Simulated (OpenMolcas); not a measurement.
# Ir⁵⁺ among point charges: CASSCF and CASPT2 levels and susceptibility

Aim: the splitting of the states of Ir⁵⁺ in the field of 6 point charges, its lowest levels with spin-orbit coupling and its magnetic susceptibility.

Program: OpenMolcas 26.06. Level of theory: state-averaged CASSCF and CASPT2, spin-orbit coupling by RASSI with atomic mean-field integrals. These are calculated values, not measurements, unless marked.

## Step 1: What is computed

| Quantity | Value |
| --- | --- |
| Species | Ir⁵⁺ (iridium, Z = 77, 72 electrons) |
| Basis | ANO-RCC-VDZP [7s6p4d2f], 59 functions |
| Scalar Hamiltonian | DKH2, point nucleus |
| Inactive shells | 1s 2s 2p 3s 3p 3d 4s 4p 4d 4f 5s 5p |
| Active space | 4 electrons in 5 orbitals (5d) |
| Some configurations of this space | 5d⁴ |
| Orbitals | optimised for each spin and parity, averaged over all roots |

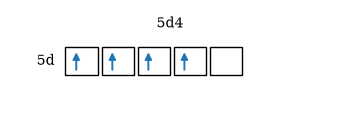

The shells outside the core, filled by Hund's rule for the drawing.

The ion sits among 6 point charges of -1.7 e arranged as an octahedron (Oh), 2.27 Å from the ion.

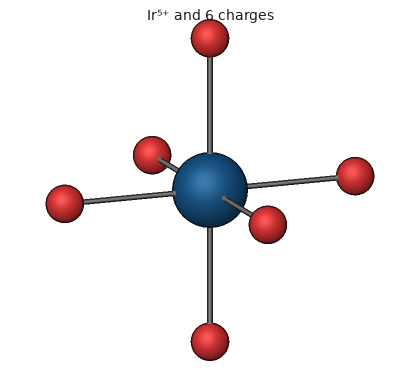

The ion and the point charges (red).

The work runs as a chain of OpenMolcas steps in one folder; each step below is one input file. Labels, J, g values, rates, χT and fits are worked out afterwards by a script from the matrices that RASSI stores. The input lists half of the charges; inversion (Group=XYZ) makes the rest.

## Step 2: One- and two-electron integrals

a.inp reads:

```
&GATEWAY
Coord
1

Ir 0.0 0.0 0.0
Basis=ANO-RCC-VDZP
Group=XYZ
NoMove
AngMom=0.0 0.0 0.0
AMFI
XField
3 Angstrom 0
2.270000 0.000000 0.000000 -1.700000
0.000000 2.270000 0.000000 -1.700000
0.000000 0.000000 2.270000 -1.700000
&SEWARD
```

Run with:

```sh
OMP_NUM_THREADS=1 MOLCAS_MEM=1689 MOLCAS_PROJECT=a pymolcas a.inp > a.log
```

Output:

```text
Basis set label: IR.ANO-RCC...7S6P4D2F.

      Electronic valence basis set:
      ------------------
      Associated Effective Charge  77.000000 au
      Associated Actual Charge     77.000000 au
      Nuclear Model: Point charge

      Shell  nPrim  nBasis  Cartesian Spherical Contaminant
         s      24       7        X
         p      21       6        X
         d      15       4                 X
         f      11       2                 X
                  Relativistic Douglas-Kroll-Hess integrals:
                    - DKH order of Hamiltonian: 2
                    - DKH order of Properties : 0
                  Atomic mean-field integrals
```

## Step 3: CASSCF: quintets of even parity, 5 roots

a.inp reads:

```
&RASSCF
FileOrb=start.orb
Symmetry=1
Spin=5
nActEl=4 0 0
Inactive=15 19
Ras2=5 0
CIRoot=5 5 1
SDav=5
CIMx=300
Iter=120 100
PrWF=0.3
OrbListing=Nothing
MaxOrb=0
>>> COPY $Project.JobIph JOB001
```

start.orb holds the contracted functions of the basis, ordered by shell, or the orbitals of the step before.

Output, cut to the lines that bear on the results:

```text
[...]
      Number of active orbitals                  5
[...]
      Spin quantum number                      2.0
[...]
      Active orbitals                            5   0
[...]
      Number of CSFs                             5
      Number of root(s) required                 5
[...]
      Convergence after  7 iterations
[...]
      Natural orbitals and occupation numbers for root  1
      sym 1:   1.000000   1.000000   1.000000   1.000000  -0.000000
      Natural orbitals and occupation numbers for root  2
      sym 1:   1.000000   1.000000   0.000000   1.000000   1.000000
      Natural orbitals and occupation numbers for root  3
      sym 1:   1.000000   1.000000   1.000000   0.000000   1.000000
::    RASSCF root number  1 Total energy: -17817.06681880
::    RASSCF root number  2 Total energy: -17817.06681880
::    RASSCF root number  3 Total energy: -17817.05009931
::    RASSCF root number  4 Total energy: -17817.05009931
::    RASSCF root number  5 Total energy: -17817.05009931
```

## Step 4: CASSCF: triplets of even parity, 45 roots

a.inp reads:

```
&RASSCF
FileOrb=start.orb
Symmetry=1
Spin=3
nActEl=4 0 0
Inactive=15 19
Ras2=5 0
CIRoot=45 45 1
SDav=45
CIMx=300
Iter=120 100
PrWF=0.3
OrbListing=Nothing
MaxOrb=0
>>> COPY $Project.JobIph JOB002
```

Output, cut to the lines that bear on the results:

```text
[...]
      Number of active orbitals                  5
[...]
      Spin quantum number                      1.0
[...]
      Active orbitals                            5   0
[...]
      Number of CSFs                            45
      Number of root(s) required                45
[...]
      Convergence after  7 iterations
[...]
      Natural orbitals and occupation numbers for root  1
      sym 1:   0.978049   1.015055   0.180184   1.728055   0.098657
      Natural orbitals and occupation numbers for root  2
      sym 1:   1.727718   1.015889   0.181530   0.977206   0.097657
      Natural orbitals and occupation numbers for root  3
      sym 1:   1.001018   1.707005   0.081201   0.996943   0.213833
::    RASSCF root number  1 Total energy: -17816.98584566
::    RASSCF root number  2 Total energy: -17816.98584566
::    RASSCF root number  3 Total energy: -17816.98584566
[...]
::    RASSCF root number 27 Total energy: -17816.93788223
::    RASSCF root number 28 Total energy: -17816.93551813
::    RASSCF root number 29 Total energy: -17816.93551813
::    RASSCF root number 30 Total energy: -17816.93551813
```

## Step 5: CASSCF: singlets of even parity, 50 roots

a.inp reads:

```
&RASSCF
FileOrb=start.orb
Symmetry=1
Spin=1
nActEl=4 0 0
Inactive=15 19
Ras2=5 0
CIRoot=50 50 1
SDav=50
CIMx=300
Iter=120 100
PrWF=0.3
OrbListing=Nothing
MaxOrb=0
>>> COPY $Project.JobIph JOB003
```

Run with:

```sh
OMP_NUM_THREADS=1 MOLCAS_MEM=1689 MOLCAS_PROJECT=a pymolcas a.inp > a.log
```

Output, cut to the lines that bear on the results:

```text
[...]
      Number of active orbitals                  5
[...]
      Spin quantum number                      0.0
[...]
      Active orbitals                            5   0
[...]
      Number of CSFs                            50
      Number of root(s) required                50
[...]
      Convergence after  7 iterations
[...]
      Natural orbitals and occupation numbers for root  1
      sym 1:   0.119136   1.105045   0.876104   1.751932   0.147784
      Natural orbitals and occupation numbers for root  2
      sym 1:   1.714220   0.126993   0.144291   0.750531   1.263966
      Natural orbitals and occupation numbers for root  3
      sym 1:   0.229656   1.676362   1.059591   0.927791   0.106599
::    RASSCF root number  1 Total energy: -17816.94103740
::    RASSCF root number  2 Total energy: -17816.94103740
::    RASSCF root number  3 Total energy: -17816.94103740
[...]
::    RASSCF root number 27 Total energy: -17816.87702885
::    RASSCF root number 28 Total energy: -17816.87702885
::    RASSCF root number 29 Total energy: -17816.86103720
::    RASSCF root number 30 Total energy: -17816.86103720
```

## Step 6: RASSI: spin-orbit coupling between the states

a.inp reads:

```
&RASSI
NrOfJobIphs=3 5 45 50
1 2 3 4 5
1 2 3 4 5 6 7 8 9 10 11 12 13 14 15 16 17 18 19 20 21 22 23 24 25 26 27
28 29 30 31 32 33 34 35 36 37 38 39 40 41 42 43 44 45
1 2 3 4 5 6 7 8 9 10 11 12 13 14 15 16 17 18 19 20 21 22 23 24 25 26 27
28 29 30 31 32 33 34 35 36 37 38 39 40 41 42 43 44 45 46 47 48 49 50
IphNames
JOB001
JOB002
JOB003
EJob
SpinOrbit
DIPRint=1.0
SOCoupling=1000.0
Subsets=2
Property=9
'ANGMOM' 1 'ANGMOM' 2 'ANGMOM' 3 'MLTPL  1' 1 'MLTPL  1' 2 'MLTPL  1' 3
'AMFI' 1 'AMFI' 2 'AMFI' 3
SOProperty=3
'ANGMOM' 1 'ANGMOM' 2 'ANGMOM' 3
```

Output:

```text
SPIN-FREE ENERGIES:
  (Shifted by EMIN (a.u.) =     -17817.0668188033)

 SF State       Relative EMIN(au)   Rel lowest level(eV)    D:o, cm**(-1)      L_eff

     1             0.0000000000        0.0000000000              0.0000         2.0
     2             0.0000000000        0.0000000000              0.0000         2.0
     3             0.0167194980        0.4549607178           3669.5057         2.0
     4             0.0167194980        0.4549607178           3669.5057         2.0
     5             0.0167194980        0.4549607178           3669.5057         2.0
     6             0.0809731422        2.2033914472          17771.5505         4.5
     7             0.0809731422        2.2033914472          17771.5505         4.5
     8             0.0809731422        2.2033914472          17771.5505         4.5
     9             0.0906487564        2.4666783222          19895.1024         5.0
    10             0.0906487564        2.4666783222          19895.1024         5.0
    11             0.0963508238        2.6218394820          21146.5615         3.7
    12             0.0963508238        2.6218394820          21146.5615         3.7
    13             0.0963508238        2.6218394820          21146.5615         3.7
    14             0.0969242069        2.6374420297          21272.4046         4.4
    15             0.0969242069        2.6374420297          21272.4046         4.4
    16             0.0969242069        2.6374420297          21272.4046         4.4
    17             0.1043079841        2.8383648436          22892.9564         3.0
    18             0.1091531738        2.9702091716          23956.3526         4.4
    19             0.1091531738        2.9702091716          23956.3526         4.4
    20             0.1091531738        2.9702091716          23956.3526         4.4
    21             0.1095020346        2.9797021590          24032.9187         4.0
    22             0.1136362336        3.0921994434          24940.2705         3.8
    23             0.1136362336        3.0921994434          24940.2705         3.8
    24             0.1136362336        3.0921994434          24940.2705         3.8
    25             0.1176989244        3.2027508922          25831.9280         3.9
    26             0.1176989244        3.2027508922          25831.9280         3.9
    27             0.1205877936        3.2813610280          26465.9615         3.6
    28             0.1205877936        3.2813610280          26465.9615         3.6
    29             0.1205877936        3.2813610280          26465.9615         3.6
    51             0.1257814022        3.4226863175          27605.8269         5.3
    52             0.1257814022        3.4226863175          27605.8269         5.3
    53             0.1257814022        3.4226863175          27605.8269         5.3
    54             0.1263460403        3.4380509036          27729.7506         5.8
    55             0.1263460403        3.4380509036          27729.7506         5.8
    30             0.1289365775        3.5085430105          28298.3078         3.0
    31             0.1289365775        3.5085430105          28298.3078         3.0
    32             0.1289365775        3.5085430105          28298.3078         3.0
    35             0.1313006730        3.5728733286          28817.1668         3.9
    33             0.1313006730        3.5728733286          28817.1668         3.9
    34             0.1313006730        3.5728733286          28817.1668         3.9
Eigenvalues of complex Hamiltonian:
   -----------------------------------
  (Shifted by EMIN (a.u.) =     -17817.0668188033)

 SO State       Relative EMIN(au)   Rel lowest level(eV)    D:o, cm**(-1)     J-value

     1            -0.0704195683        0.0000000000              0.0000         0.2
     2            -0.0453564949        0.6820009707           5500.7088         0.9
     3            -0.0453564949        0.6820009707           5500.7088         0.8
     4            -0.0453564949        0.6820009707           5500.7088         1.0
     5            -0.0263383489        1.1995110865           9674.7094         1.6
     6            -0.0263383489        1.1995110865           9674.7094         1.7
     7            -0.0225630334        1.3022426561          10503.2954         1.9
     8            -0.0225630334        1.3022426561          10503.2954         1.8
     9            -0.0225630334        1.3022426561          10503.2954         1.6
    10            -0.0127223594        1.5700210361          12663.0736         2.4
    11            -0.0044257204        1.7957840847          14483.9754         2.3
    12            -0.0044257204        1.7957840847          14483.9754         2.3
    13            -0.0044257204        1.7957840847          14483.9754         2.3
    14            -0.0009844312        1.8894263330          15239.2511         2.5
    15            -0.0009844312        1.8894263331          15239.2511         2.6
    16            -0.0009844312        1.8894263331          15239.2511         2.2
    17             0.0059373698        2.0777781346          16758.4108         3.2
    18             0.0075354039        2.1212628584          17109.1388         3.4
    19             0.0075354039        2.1212628584          17109.1388         2.9
    20             0.0077990847        2.1284379781          17167.0100         3.5
    21             0.0077990847        2.1284379781          17167.0100         3.4
    22             0.0077990847        2.1284379781          17167.0100         2.2
    23             0.0091628402        2.1655476549          17466.3198         3.0
    24             0.0091628402        2.1655476549          17466.3198         3.4
    25             0.0091628402        2.1655476549          17466.3198         3.0
    26             0.0343253969        2.8502557046          22988.8626         1.7
    27             0.0442787422        3.1211000286          25173.3694         3.1
    28             0.0442787422        3.1211000286          25173.3694         3.1
    29             0.0442787422        3.1211000287          25173.3694         3.3
    30             0.0470122924        3.1954837178          25773.3143         3.1
    31             0.0470122924        3.1954837177          25773.3143         3.0
    32             0.0510605688        3.3056429316          26661.8083         3.6
    33             0.0510605688        3.3056429317          26661.8083         3.7
    34             0.0510605688        3.3056429317          26661.8083         2.0
    35             0.0612711996        3.5834883494          28902.7827         2.5
    36             0.0612711996        3.5834883493          28902.7827         2.5
    37             0.0612711996        3.5834883494          28902.7827         3.0
    38             0.0620933034        3.6058589351          29083.2137         2.6
    39             0.0718731782        3.8719828860          31229.6481         3.4
    40             0.0718731782        3.8719828860          31229.6481         3.8
    41             0.0718731782        3.8719828858          31229.6481         3.6
Weights of the five most important spin-orbit-free states for each spin-orbit state.

 SO State  Total energy (au)           Spin-free states, spin, and weights
 -------------------------------------------------------------------------------------------------------
    1        -0.070420       2 2.0  0.1683    1 2.0  0.1683    4 2.0  0.1027    5 2.0  0.1027    3 2.0  0.1027
    2        -0.045356       2 2.0  0.3041    3 2.0  0.1774    1 2.0  0.1718    5 2.0  0.1329    4 2.0  0.0571
    3        -0.045356       1 2.0  0.4047    4 2.0  0.2441    2 2.0  0.0712    3 2.0  0.0645    5 2.0  0.0587
    4        -0.045356       2 2.0  0.3385    5 2.0  0.1758    1 2.0  0.1374    3 2.0  0.1254    4 2.0  0.0661
    5        -0.026338       1 2.0  0.3421    2 2.0  0.3421    4 2.0  0.0865    3 2.0  0.0745    5 2.0  0.0667
    6        -0.026338       2 2.0  0.3421    1 2.0  0.3421    5 2.0  0.0851    3 2.0  0.0773    4 2.0  0.0653
    7        -0.022563       2 2.0  0.4165    1 2.0  0.1919    5 2.0  0.1096    3 2.0  0.1041    4 2.0  0.0946
    8        -0.022563       2 2.0  0.3517    1 2.0  0.2567    5 2.0  0.1049    3 2.0  0.1027    4 2.0  0.1007
    9        -0.022563       1 2.0  0.4640    2 2.0  0.1444    4 2.0  0.1130    3 2.0  0.1015    5 2.0  0.0938
   10        -0.012722       1 2.0  0.4491    2 2.0  0.4491   40 1.0  0.0131   38 1.0  0.0131   39 1.0  0.0131
   11        -0.004426       5 2.0  0.4819    1 2.0  0.2088    3 2.0  0.0747    4 2.0  0.0743    2 2.0  0.0147
   12        -0.004426       3 2.0  0.3105    4 2.0  0.2460    2 2.0  0.1520    5 2.0  0.0744    1 2.0  0.0715
```

Time for these steps: 23 s (1 thread of Arm Neoverse V1, shared host).

Spin-free states, with their symmetry labels:

```csv
state,degeneracy,E (cm-1),free-ion L (%)
5E,2,0,D (100)
5T2,3,3670,D (100)
3T1,3,17772,H (70)
3E,2,19895,H (97)
3T1,3,21147,H (46)
3T2,3,21272,H (67)
3A2,1,22893,F (100)
3T1,3,23956,H (64)
3A1,1,24033,G (100)
3T2,3,24940,F (57)
3E,2,25832,G (92)
3T1,3,26466,G (67)
1T2,3,27606,I (62)
1E,2,27730,I (88)
3T1,3,28298,F (44)
3T2,3,28817,G (86)
1A2,1,29683,I (99)
1T2,3,30296,I (51)
1A1,1,30415,I (50)
1T1,3,31049,I (60)
3E,2,32111,D (94)
1T2,3,33247,I (83)
3T2,3,33599,D (97)
1E,2,34028,G (90)
```

With spin-orbit coupling:

```json
{"E (cm-1)": "0.0", "Degeneracy": "1", "Label": "A1", "2S+1": "5"}
{"E (cm-1)": "5501", "Degeneracy": "3", "Label": "T1", "2S+1": "5"}
{"E (cm-1)": "9675", "Degeneracy": "2", "Label": "E", "2S+1": "5"}
{"E (cm-1)": "10503", "Degeneracy": "3", "Label": "T2", "2S+1": "5"}
{"E (cm-1)": "12663", "Degeneracy": "1", "Label": "A2", "2S+1": "5"}
{"E (cm-1)": "14484", "Degeneracy": "3", "Label": "T2", "2S+1": "5"}
{"E (cm-1)": "15239", "Degeneracy": "3", "Label": "T1", "2S+1": "5"}
{"E (cm-1)": "16758", "Degeneracy": "1", "Label": "A1", "2S+1": "5"}
{"E (cm-1)": "17109", "Degeneracy": "2", "Label": "E", "2S+1": "5"}
{"E (cm-1)": "17167", "Degeneracy": "3", "Label": "T1", "2S+1": "5"}
{"E (cm-1)": "17466", "Degeneracy": "3", "Label": "T2", "2S+1": "5"}
{"E (cm-1)": "22989", "Degeneracy": "1", "Label": "A1", "2S+1": "3"}
{"E (cm-1)": "25173", "Degeneracy": "3", "Label": "T2", "2S+1": "3"}
{"E (cm-1)": "25773", "Degeneracy": "2", "Label": "E", "2S+1": "3"}
{"E (cm-1)": "26662", "Degeneracy": "3", "Label": "T1", "2S+1": "3"}
{"E (cm-1)": "28903", "Degeneracy": "3", "Label": "T1", "2S+1": "3"}
{"E (cm-1)": "29083", "Degeneracy": "1", "Label": "A1", "2S+1": "3"}
{"E (cm-1)": "31230", "Degeneracy": "3", "Label": "T2", "2S+1": "3"}
{"E (cm-1)": "31610", "Degeneracy": "3", "Label": "T2", "2S+1": "3"}
{"E (cm-1)": "31934", "Degeneracy": "2", "Label": "E", "2S+1": "3"}
{"E (cm-1)": "32047", "Degeneracy": "3", "Label": "T1", "2S+1": "3"}
{"E (cm-1)": "33098", "Degeneracy": "3", "Label": "T1", "2S+1": "3"}
{"E (cm-1)": "33773", "Degeneracy": "2", "Label": "E", "2S+1": "3"}
{"E (cm-1)": "33960", "Degeneracy": "1", "Label": "A2", "2S+1": "3"}
```

The table of states holds 24 of 43 computed; the rest, higher up, is left out.

Powder χT (cm³ K/mol): 0.00 at 2 K, 0.00 at 5 K, 0.00 at 10 K, 0.00 at 20 K, 0.01 at 50 K, 0.02 at 100 K, 0.02 at 150 K, 0.03 at 200 K, 0.04 at 250 K, 0.05 at 300 K.

A ligand-field fit to the states below 45000 cm-1 gives 10Dq = 3821 cm-1, B = 940 cm-1 and C = 3912 cm-1 (C/B = 4.16), with a deviation of 38 cm-1.

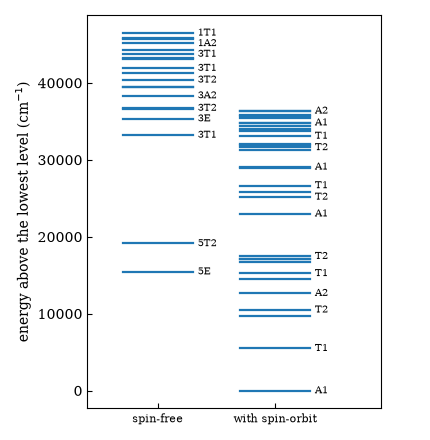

The states in the field without (left) and with (right) spin-orbit coupling.

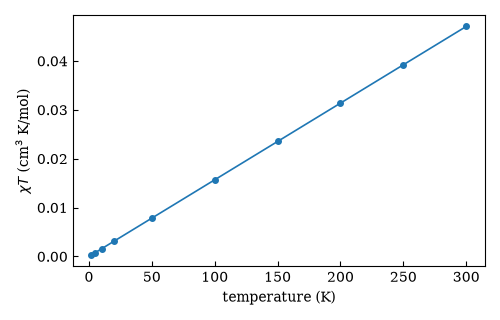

χT against temperature.

Orbitals of the lowest block (energies include the constant potential of the surroundings):

```csv
shell,space,energy (hartree),mean occupation,⟨r²⟩ (bohr²)
1s,inactive,-2806.2264,2.000,0.000388
2s,inactive,-496.6819,2.000,0.00633
2p,inactive,-433.5497,6.000,0.00529
3s,inactive,-118.5860,2.000,0.0413
3p,inactive,-99.6812,6.000,0.0421
3d,inactive,-77.8614,10.000,0.0352
4s,inactive,-26.5618,2.000,0.203
4p,inactive,-20.2157,6.000,0.229
4d,inactive,-12.0655,10.000,0.264
4f,inactive,-3.0041,14.000,0.339
5s,inactive,-4.1544,2.000,1.09
5p,inactive,-2.3455,6.000,1.38
5d,RAS2,,4.000,2.31
```

(Part 1 of 2 ends here.)
